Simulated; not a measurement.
**Li2CdCl4 (Imma):V_Li (site 1), thermodynamic levels from a 28-atom cell**

Wanted: the transition levels of a vacancy in Li2CdCl4 (Imma), from a cell of 28 host atoms with 1 Li taken out.

Program: an electronic-structure code. Level of theory: place-levels on PBEsol runs: charge-transition levels and formation energies with image-charge correction and potential alignment at the atomic sites; PAW set soft_1. Results are calculated unless marked as measured.

**1. Set-up**

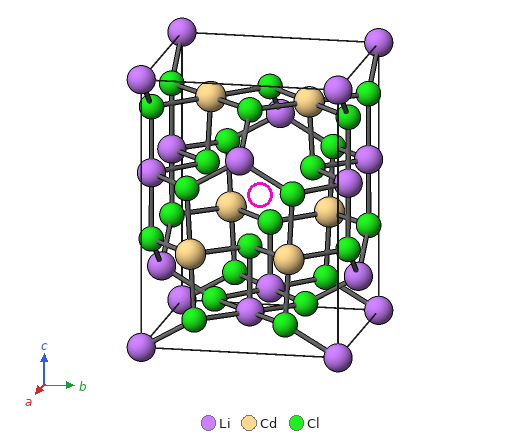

The cell as given, slightly off an axis (lithium purple, cadmium orange, chlorine green). A ring marks the centre wherever it is empty. Some periodic images of atoms are drawn too.

The cell holds 27 atoms: 7 Li, 4 Cd and 16 Cl. Its edges and angles: a = 7.381 Å, b = 7.622 Å, c = 10.470 Å, α = 90.0°, β = 90.0°, γ = 90.0°. It derives from Li2CdCl4 (space group Imma). Nearest the centre at fractional (0.500, 0.250, 0.642): Cl13 at 2.37 Å, Cl17 at 2.37 Å, Cl15 at 2.41 Å, Cl18 at 2.41 Å, Cl20 at 4.20 Å, Cl25 at 4.20 Å, Cd11 at 4.20 Å, Cd9 at 4.20 Å.

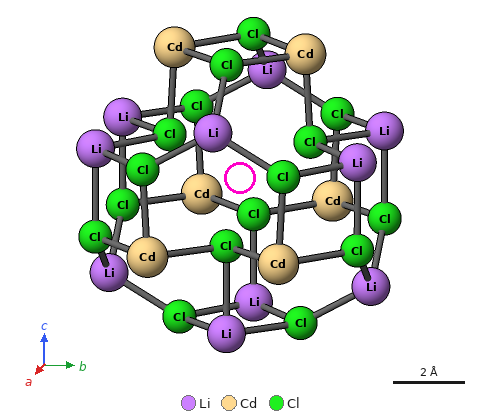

The atoms within 5 Å of the centre. A ring marks the centre wherever it is empty.

Screening for the image-charge correction: ε∞ = (3.06, 3.23, 3.17), ε0 = (7.84, 7.61, 7.09), computed on the host (DFPT, PBEsol).

The cell's shortest repeat is 7.4 Å.

**2. The runs of each charge state**

Levels follow from differences of total energies between charge states, each relaxed by itself.

The atoms start from small random displacements, which break the site symmetry. Forces are taken at one point at (¼, ¼, ¼). The cell holds 1 electron more than the neutral one, with a uniform background that keeps it neutral on the whole.

The sampling was tested on the host first: at the k-points planned (1x1x1 shifted 0.25 0.25 0.25) its energy lies -0.001 eV an atom from the dense-mesh value, under the bound of 0.02 eV set for this test; that bounds the host's error, not the defect's.

One of the inputs; charge, spin and start change from state to state.

Input file qm1.relax/input.yaml:

```yaml
crystal:
  lattice:
    - [7.38107252, 0.0, 0.0]
    - [0.0, 7.62159507, 0.0]
    - [0.0, 0.0, 10.4702503]
  atoms:
    - { symbol: Li, position: [0.0, 0.75, 0.14211339] }
    - { symbol: Li, position: [0.25, 0.75, 0.75] }
    - { symbol: Li, position: [0.75, 0.25, 0.25] }
    - { symbol: Li, position: [0.25, 0.25, 0.25] }
    - { symbol: Li, position: [0.75, 0.75, 0.75] }
    - { symbol: Li, position: [0.0, 0.25, 0.85788661] }
    - { symbol: Li, position: [0.5, 0.75, 0.35788661] }
    - { symbol: Cd, position: [0.0, 0.0, 0.5] }
    - { symbol: Cd, position: [0.5, 0.5, 0.0] }
    - { symbol: Cd, position: [0.0, 0.5, 0.5] }
    - { symbol: Cd, position: [0.5, 0.0, 0.0] }
    - { symbol: Cl, position: [0.0, 0.01881219, 0.25516797] }
    - { symbol: Cl, position: [0.5, 0.51881219, 0.75516797] }
    - { symbol: Cl, position: [0.253108, 0.75, 0.99621889] }
    - { symbol: Cl, position: [0.753108, 0.25, 0.49621889] }
    - { symbol: Cl, position: [0.0, 0.48118781, 0.25516797] }
    - { symbol: Cl, position: [0.5, 0.98118781, 0.75516797] }
    - { symbol: Cl, position: [0.246892, 0.25, 0.49621889] }
    - { symbol: Cl, position: [0.746892, 0.75, 0.99621889] }
    - { symbol: Cl, position: [0.253108, 0.25, 0.00378111] }
    - { symbol: Cl, position: [0.753108, 0.75, 0.50378111] }
    - { symbol: Cl, position: [0.0, 0.51881219, 0.74483203] }
    - { symbol: Cl, position: [0.5, 0.01881219, 0.24483203] }
    - { symbol: Cl, position: [0.246892, 0.75, 0.50378111] }
    - { symbol: Cl, position: [0.746892, 0.25, 0.00378111] }
    - { symbol: Cl, position: [0.0, 0.98118781, 0.74483203] }
    - { symbol: Cl, position: [0.5, 0.48118781, 0.24483203] }
  host:
    repeats: [1, 1, 1]
    atoms:
      - { symbol: Li, position: [0.0, 0.75, 0.14211339] }
      - { symbol: Li, position: [0.5, 0.25, 0.64211339] }
      # ... 26 more atoms of the perfect host
total_charge: -1
basis:
  ecutwfc: 420
  xc_grid: 2
hamiltonian:
  xc: pbesol
  pseudopotentials: { kind: paw, paw: { folder: soft_1 }, xc_functional: pbe }
kpoints:
  mp_grid: { grid: [1, 1, 1], shift: [0.25, 0.25, 0.25] }
scf:
  occupations: { method: fixed }
  max_iter: 100
output:
  forces: true
  charged_corrections:
    epsilon: [3.06, 3.23, 3.17]
    static_epsilon: [7.84, 7.61, 7.09]
    defect_position: [0.5, 0.25, 0.642113]
relax:
  f_tol: 0.02
  max_steps: 80
  random_displacement: { seed: 7583 }
checkpoint:
  write: "../qm1.relax.run"
  compress: false
  write_wavefunctions: true
  write_every: 100000
```

Run with:

```
> dft run input.yaml --threads 4 --pin off --max-ram 15073MiB --backend cpu --events-out ev --progress --plain --runs-dir out
```

The run of this state that the levels use, under PBEsol:

Input file qm1.point/input.yaml:

```yaml
crystal:
  checkpoint: "../qm1.relax.run"
  host: checkpoint
total_charge: -1
basis:
  ecutwfc: 420
  xc_grid: 2
hamiltonian:
  xc: pbesol
  pseudopotentials: { kind: paw, paw: { folder: soft_1 }, xc_functional: pbe }
kpoints:
  mp_grid: { grid: [1, 1, 1], shift: [0.25, 0.25, 0.25] }
scf:
  occupations: { method: fermi_dirac, width: 0.01 }
  max_iter: 100
output:
  forces: true
  eigenvalues: true
  charged_corrections:
    epsilon: [3.06, 3.23, 3.17]
    static_epsilon: [7.84, 7.61, 7.09]
    defect_position: [0.5, 0.25, 0.642113]
  eigenstates: { localisation: true }
  populations: true
  band_densities: [{ bands: [v1, v1] }, { bands: [c1, c1] }]
  write_density: true
  write_potential: true
  volumetric_format: npy
  elf: true
checkpoint:
  read: "../qm1.relax.run"
  write: "../qm1.point.run"
  compress: false
  write_wavefunctions: false
  write_every: 100000
```

Relaxations under PBEsol at one point at (¼, ¼, ¼); times on 4 threads of Arm Neoverse V2, shared host:

```tsv
charge	moment (μB)	occupations	outcome	steps	largest displacement against the far atoms (Å)	time
−1	0	fixed	converged	5	0.11	11 s
0	1	fixed	converged	14	0.43	88 s
+1	0	fixed	not converged	-	-	13 s
+1	0	fermi-dirac	converged	8	0.09	35 s
+1	2	fixed	converged	13	0.46	91 s
```

Single points under PBEsol at one point at (¼, ¼, ¼); times on 4 threads of Arm Neoverse V2, shared host:

```tsv
charge	moment (μB)	occupations	outcome	time
−1	0	fermi-dirac	converged	3.2 s
0	1	fermi-dirac	converged	7.9 s
+1	0	fermi-dirac	converged	3.5 s
+1	2	fermi-dirac	converged	11 s
```

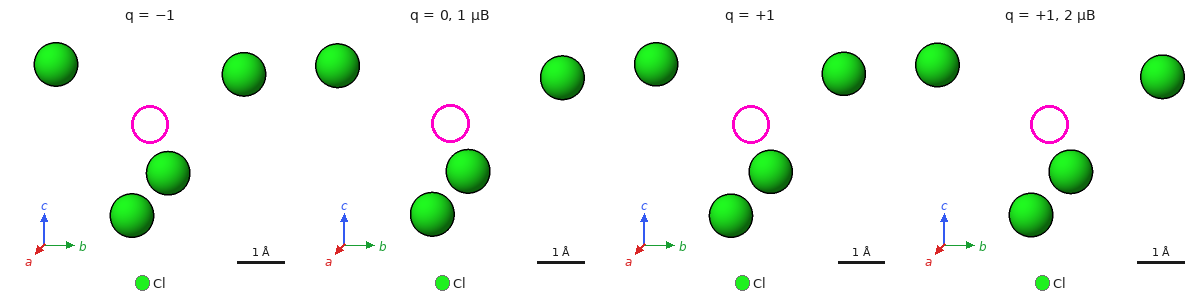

The structures near the centre after relaxation with PBEsol, by charge. A ring marks the centre wherever it is empty. Bonds to atoms that aren't drawn are left out.

Distances (Å) from the ideal centre to the nearest atoms after relaxation with PBEsol:

```tsv
charge	moment (μB)	1.	2.	3.	4.	5.	6.
−1	0	Cl 2.41	Cl 2.41	Cl 2.44	Cl 2.45	Cd 4.17	Cd 4.17
0	1	Cl 2.41	Cl 2.43	Cl 2.72	Cl 2.73	Cl 4.03	Cl 4.03
+1	0	Cl 2.40	Cl 2.43	Cl 2.44	Cl 2.45	Cd 4.17	Cd 4.18
+1	2	Cl 2.43	Cl 2.43	Cl 2.75	Cl 2.75	Cl 4.08	Cl 4.09
```

**3. place-levels, PBEsol, one point at (¼, ¼, ¼)**

A charged cell interacts with its images and the background, and its potential has another zero than the host's. place-levels removes the first by a point-charge model, screened by the static dielectric constant since the ions have relaxed around the charge, and the second by comparing potentials at atoms far from the defect.

The host is a run of the defect-free crystal in the same cutoffs, grids and k-points, so that basis and sampling errors cancel in part in the differences. Its band edges come from a run of the primitive cell that searches the zone for them. Chemical potentials are energies per atom of Li (bcc), run with the same functional and cutoff.

Input file levels.point.yaml:

```yaml
host:
  run: host.point.run
  levels_from: { run: edges.point.run }
states: [qm1.point.run, q0_M1.point.run, qp1.point.run, qp1_M2.point.run]
geometry_from:
  qm1.point.run: qm1.relax.run
  q0_M1.point.run: q0_M1.relax.run
  qp1.point.run: qp1.relax_smeared.run
  qp1_M2.point.run: qp1_M2.relax.run
  host.point.run: host.relax.run
chemical_potentials:
  Li:
    energy: -202.997011
    dataset: <sha256 of the dataset>
epsilon: [3.06, 3.23, 3.17]
static_epsilon: [7.84, 7.61, 7.09]
vertical:
  - { from: qm1.point.run, to: qm1.point_neutral.run }
  - { from: qp1.point.run, to: qp1.point_neutral.run }
  - { from: qp1_M2.point.run, to: qp1_M2.point_neutral.run }
```

Run with:

```
> dft place-levels levels.point.yaml -- --threads 4 --pin off --max-ram 15073MiB
```

Numbers of over 12 decimals in the logs are rounded to 6 here.

The program printed:

```text
[... repeated set-up lines and file paths are left out, and long positions are rounded to six places ...]
(+1/0) 0.000 eV above the valence edge (-0.272 eV without the band-filling correction), 3.664 eV under the conduction edge
(0/-1) 0.226 eV above the valence edge, 3.438 eV under the conduction edge
formation energy of charge +1: +4.724 eV with the Fermi level at the valence edge
formation energy of charge 0: +4.724 eV with the Fermi level at the valence edge
formation energy of charge -1: +4.950 eV with the Fermi level at the valence edge
vertical -1 to 0: no energy, since no alignment is typed
  the change from vertical[0].from (qm1.point.run) to vertical[0].to (qm1.point_neutral.run): by its potential at epsilon [3.06, 3.23, 3.17] it stands at 0.508 0.310 0.748, with an rms radius of about 5.6 Å (2.5 3.3 3.9 Å across the planes of the cell's [...]
vertical +1 to 0: no energy, since no alignment is typed
  the change from vertical[1].from (qp1.point.run) to vertical[1].to (qp1.point_neutral.run): by its potential at epsilon [3.06, 3.23, 3.17] it stands at 0.601 0.168 0.617, with an rms radius of about 6.5 Å (3.5 3.1 4.4 Å across the planes of the cell's [...]
vertical +1 to 0: no energy, since no alignment is typed
  the change from vertical[2].from (qp1_M2.point.run) to vertical[2].to (qp1_M2.point_neutral.run): by its potential at epsilon [3.06, 3.23, 3.17] it stands at 0.993 0.224 0.475, with an rms radius of about 4.1 Å (2.2 2.4 2.4 Å across the planes of the cell's [...]
  edges by pbesol of host.levels_from (edges.point.run), its mesh sampled to repeats of 36.91 Å (the valence edge +0.133 eV and the conduction edge -0.791 eV from those of the host's own run), gap 3.664 eV; the host is sampled to repeats of 10.61 Å
  the defect's cells are sampled to repeats of 10.61 Å, like sampling
  charge +1: -51170.3308 eV with its correction of -0.017 eV, at epsilon [7.84, 7.61, 7.09], aligned at sites: -0.3246 eV, mean over 23 atomic sites at or beyond 3.69 Å from the defect at [0.5000, 0.2500, 0.6421], with +0.001435 for the charge's moments and [...]
  states[3] (qp1_M2.point.run): levels filled in part (TS 0.005 eV): its energy is of no whole electron's
  charge 0: +0.000 eV for its dipole among its images, -0.002 omitted
  charge -1: -51165.1814 eV with its correction of +0.403 eV, at epsilon [7.84, 7.61, 7.09], aligned at sites: -0.0957 eV, mean over 23 atomic sites at or beyond 3.69 Å from the defect at [0.5000, 0.2500, 0.6421], with +0.045801 for the charge's moments and [...]
  charge +1: states[2] (qp1.point.run) stands 0.068 eV higher, with a moment of 0.00 μB against 2.00
  states[2] (qp1.point.run): levels filled in part (TS 0.028 eV): its energy is of no whole electron's
  of states[3] (qp1_M2.point.run): it parts from the run at its places by a charge that spreads by about 2.4 Å along one vector (1.3 Å or more is wide), by its potential at epsilon [3.06, 3.23, 3.17], taken for that of held ions (one typed too small widens [...]
  of states[1] (q0_M1.point.run): its alignment with the host at atomic sites is doubtful: the mean over the far sites moves by -0.1059 eV from their farther parts to their nearer, more than 0.05 eV. [...]
  of states[0] (qm1.point.run): it parts from the run at its places by a charge that spreads by about 3.3 Å along one vector (1.3 Å or more is wide), by its potential at epsilon [3.06, 3.23, 3.17], taken for that of held ions (one typed too small widens it), [...]
  of states[2] (qp1.point.run): it parts from the run at its places by a charge that spreads by about 3.5 Å along one vector (1.3 Å or more is wide), by its potential at epsilon [3.06, 3.23, 3.17], taken for that of held ions (one typed too small widens it), [...]
  of vertical[0].from (qm1.point.run): its displacements don't fall off away from the defect: farther atoms stand 0.063 Å off the host's places. [...]
  vertical[0].to (qm1.point_neutral.run): levels filled in part (TS 0.012 eV): its energy is of no whole electron's
  of vertical[0].to (qm1.point_neutral.run): its displacements don't fall off away from the defect: farther atoms stand 0.063 Å off the host's places. [...]
  vertical[1].from (qp1.point.run): levels filled in part (TS 0.028 eV): its energy is of no whole electron's
  of vertical[1].from (qp1.point.run): its displacements don't fall off away from the defect: farther atoms stand 0.054 Å off the host's places. [...]
  vertical[1].to (qp1.point_neutral.run): levels filled in part (TS 0.009 eV): its energy is of no whole electron's
  of vertical[1].to (qp1.point_neutral.run): its displacements don't fall off away from the defect: farther atoms stand 0.054 Å off the host's places. [...]
  vertical[2].from (qp1_M2.point.run): levels filled in part (TS 0.005 eV): its energy is of no whole electron's
  of vertical[2].from (qp1_M2.point.run): its displacements don't fall off away from the defect: farther atoms stand 0.083 Å off the host's places. [...]
  of vertical[2].to (qp1_M2.point_neutral.run): its displacements don't fall off away from the defect: farther atoms stand 0.083 Å off the host's places. [...]
```

Wall time 0.3 s (4 threads of Arm Neoverse V2, shared host).

Under PBEsol the gap is 3.66 eV, (+1/0) 0.00 (with band filling), (0/−1) 0.23 eV.

Levels between the charges placed, in eV above the valence top:

```tsv
	gap (eV)	(+1/0)	(0/−1)
PBEsol	3.66	0.00	0.23
```

Corrections by state:

```tsv
charge	moment (μB)	image terms and alignment (eV)	band filling (eV)	ε used	over the lowest of its charge, as the program ranks them, band filling apart (eV)
+1	2.0	-0.017	-0.272	principal values (7.09, 7.61, 7.84)	0.000
0	1.0	0.000	-	-	0.000
−1	0.0	0.403	-	principal values (7.09, 7.61, 7.84)	0.000
+1	0.0	-0.136	-	principal values (7.09, 7.61, 7.84)	0.068
```

The charged structures listed were also run neutral, and place-levels reads from each pair, by the potential or the spins, how wide the charge is by which they differ; that can be the carrier of either run.

```tsv
charge	rms radius (Å)	spread where it is widest against the cell (Å)	wide from (Å)	reading
+1	4.1	2.42	1.32	wide
−1	5.6	3.27	1.32	wide
```

The neutral runs of these pairs need not share the spin of the lowest neutral state, and very wide values only mean spread over the cell.

From the program's caveats on the states, each cut to its opening words:

- charge +1 (2 μB): it parts from the run at its places by a charge that spreads by about 2.4 Å along one vector (1.3 Å or more is wide), by its potential at epsilon [3.06, 3.23, [...]
- charge +1 (2 μB): a band-filling correction moves a carrier to the host's band edge, which changes its energy by -0.272 eV
- charge +1 (2 μB): its displacements don't fall off away from the defect: farther atoms stand 0.083 Å off the host's places
- charge 0 (1 μB): its alignment with the host at atomic sites is doubtful: the mean over the far sites moves by -0.1059 eV from their farther parts to their nearer, more than [...]
- charge 0 (1 μB): its displacements don't fall off away from the defect: farther atoms stand 0.095 Å off the host's places
- charge 0 (1 μB): flagged: stability check not made
- charge −1: it parts from the run at its places by a charge that spreads by about 3.3 Å along one vector (1.3 Å or more is wide), by its potential at epsilon [3.06, 3.23, [...]
- charge −1: its alignment with the host at atomic sites is doubtful: the mean over the far sites moves by -0.0543 eV from their farther parts to their nearer, more than [...]
- charge −1: its displacements don't fall off away from the defect: farther atoms stand 0.063 Å off the host's places
- charge +1: it parts from the run at its places by a charge that spreads by about 3.5 Å along one vector (1.3 Å or more is wide), by its potential at epsilon [3.06, 3.23, [...]
- charge +1: its alignment with the host at atomic sites is doubtful: the mean over the far sites moves by +0.1655 eV from their farther parts to their nearer, more than [...]
- charge +1: its displacements don't fall off away from the defect: farther atoms stand 0.054 Å off the host's places

Chemical potentials of the elements' reference phases, run alike. Formation energy by charge state (elemental references; gap 3.66 eV):

```tsv
charge	at valence top (eV)	at conduction bottom (eV)	correction included (eV)
+1	4.72	8.39	-0.29
0	4.72	4.72	0.00
−1	4.95	1.29	0.40
```

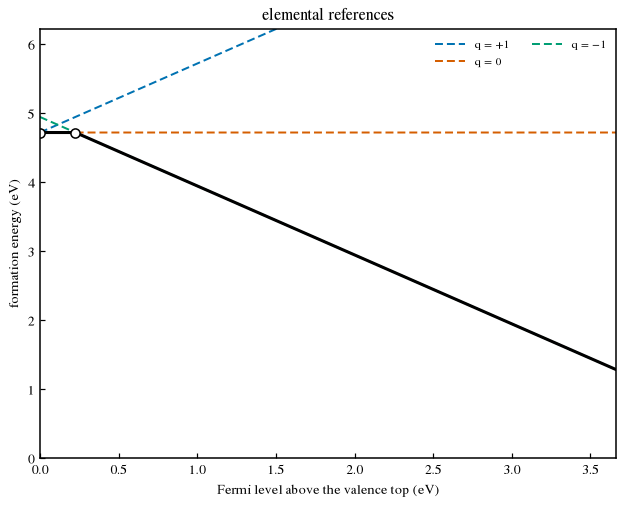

Formation energy against Fermi level; the thick line follows the lowest charge state and circles mark the transition levels.

**4. Levels against the band edges, PBEsol, cutoff 300**

Input file qm1.s0/input.yaml:

```yaml
crystal:
  checkpoint: "../qm1.relax.run"
  host: checkpoint
total_charge: -1
basis:
  ecutwfc: 300
  xc_grid: 2
hamiltonian:
  xc: pbesol
  pseudopotentials: { kind: paw, paw: { folder: soft_1 }, xc_functional: pbe }
kpoints:
  mp_grid: { grid: [1, 1, 1], shift: [0.25, 0.25, 0.25] }
scf:
  occupations: { method: fermi_dirac, width: 0.01 }
  max_iter: 100
output:
  forces: true
  eigenvalues: true
  charged_corrections:
    epsilon: [3.06, 3.23, 3.17]
    static_epsilon: [7.84, 7.61, 7.09]
    defect_position: [0.5, 0.25, 0.642113]
checkpoint:
  write: "../qm1.s0.run"
  compress: false
  write_wavefunctions: false
  write_every: 100000
```

It took 3 s on 4 threads; peak memory 0.57 GiB; 10 s of CPU time.

Input file levels.s0.yaml:

```yaml
host:
  run: host.s0.run
  levels_from: { run: edges.s0.run }
states: [qm1.s0.run, q0_M1.s0.run, qp1.s0.run, qp1_M2.s0.run]
geometry_from:
  qm1.s0.run: qm1.relax.run
  q0_M1.s0.run: q0_M1.relax.run
  qp1.s0.run: qp1.relax_smeared.run
  qp1_M2.s0.run: qp1_M2.relax.run
  host.s0.run: host.relax.run
```

Run with:

```
> dft place-levels levels.s0.yaml -- --threads 4 --pin off --max-ram 15073MiB
```

The program printed:

```text
[...]
(0/-1) 0.229 eV above the valence edge, 3.442 eV under the conduction edge
  edges by pbesol of host.levels_from (edges.s0.run), its mesh sampled to repeats of 36.91 Å (the valence edge +0.132 eV and the conduction edge -0.791 eV from those of the host's own run), gap 3.671 eV; the host is sampled to repeats of 10.61 Å
[... the lines on each state left out ...]
```

Run time: 0.18 s. Hardware: 4 threads.

Under PBEsol the gap is 3.67 eV, (+1/0) 0.00 (with band filling), (0/−1) 0.23 eV; the stage before (PBEsol) gave a gap of 3.66 eV and levels within 0.00 eV of these.

**5. place-levels, PBEsol, cutoff 380**

qm1.s1/input.yaml, as its differences from qm1.s0/input.yaml of step 4:

```diff
@@ -5,3 +5,3 @@
 basis:
-  ecutwfc: 300
+  ecutwfc: 380
   xc_grid: 2
@@ -23,3 +23,3 @@
 checkpoint:
-  write: "../qm1.s0.run"
+  write: "../qm1.s1.run"
   compress: false
```

Run time: 3.8 s. Hardware: 4 threads; peak memory 0.7 GiB; 13 s of CPU time.

Input file levels.s1.yaml:

```yaml
host:
  run: host.s1.run
  levels_from: { run: edges.s1.run }
states: [qm1.s1.run, q0_M1.s1.run, qp1.s1.run, qp1_M2.s1.run]
geometry_from:
  qm1.s1.run: qm1.relax.run
  q0_M1.s1.run: q0_M1.relax.run
  qp1.s1.run: qp1.relax_smeared.run
  qp1_M2.s1.run: qp1_M2.relax.run
  host.s1.run: host.relax.run
```

Run with:

```
> dft place-levels levels.s1.yaml -- --threads 4 --pin off --max-ram 15073MiB
```

The program printed:

```text
[...]
(0/-1) 0.226 eV above the valence edge, 3.438 eV under the conduction edge
[...]
[... the lines on each state left out ...]
```

Wall time 0.18 s (4 threads).

Under PBEsol the gap is 3.66 eV, (+1/0) 0.00 (with band filling), (0/−1) 0.23 eV; the stage before (PBEsol) gave a gap of 3.67 eV and levels within 0.00 eV of these.

**6. Levels against the band edges, PBEsol, cutoff 460**

qm1.s2/input.yaml, as its differences from qm1.s1/input.yaml of step 5:

```diff
@@ -5,3 +5,3 @@
 basis:
-  ecutwfc: 380
+  ecutwfc: 460
   xc_grid: 2
@@ -23,3 +23,3 @@
 checkpoint:
-  write: "../qm1.s1.run"
+  write: "../qm1.s2.run"
   compress: false
```

Run time: 4.8 s. Hardware: 4 threads; peak memory 0.83 GiB; 17 s of CPU time.

Input file levels.s2.yaml:

```yaml
host:
  run: host.s2.run
  levels_from: { run: edges.s2.run }
states: [qm1.s2.run, q0_M1.s2.run, qp1.s2.run, qp1_M2.s2.run]
geometry_from:
  qm1.s2.run: qm1.relax.run
  q0_M1.s2.run: q0_M1.relax.run
  qp1.s2.run: qp1.relax_smeared.run
  qp1_M2.s2.run: qp1_M2.relax.run
  host.s2.run: host.relax.run
```

Run with:

```
> dft place-levels levels.s2.yaml -- --threads 4 --pin off --max-ram 15073MiB
```

The program printed:

```text
[...]
(0/-1) 0.226 eV above the valence edge, 3.438 eV under the conduction edge
[...]
[... the lines on each state left out ...]
```

Elapsed: 0.18 s, on 4 threads.

Under PBEsol the gap is 3.66 eV, (+1/0) 0.00 (with band filling), (0/−1) 0.23 eV; the stage before (PBEsol) gave a gap of 3.66 eV and levels within 0.00 eV of these.

(Part 1 of 2 ends here.)

[Logs are printed without paths, hosts, clocks, repeated set-up lines and the standing remarks that a program may print on its own settings, such as how far it seeks lower states.]

[Hosts, paths, dates, database ids (printed as entryN), source tags and the programs' standing remarks are cut or masked in the printed files.]

[Where a table of states has a column of steps, it counts the stored structures, which are thinned; the runs took as many ionic steps or more.]

[A defect's name tells the site on which it was built; relaxed atoms can leave that site.]

[For some hosts the program warned that the k-mesh of the response run may be too coarse for force constants and the static dielectric constant; such warnings are not shown here.]
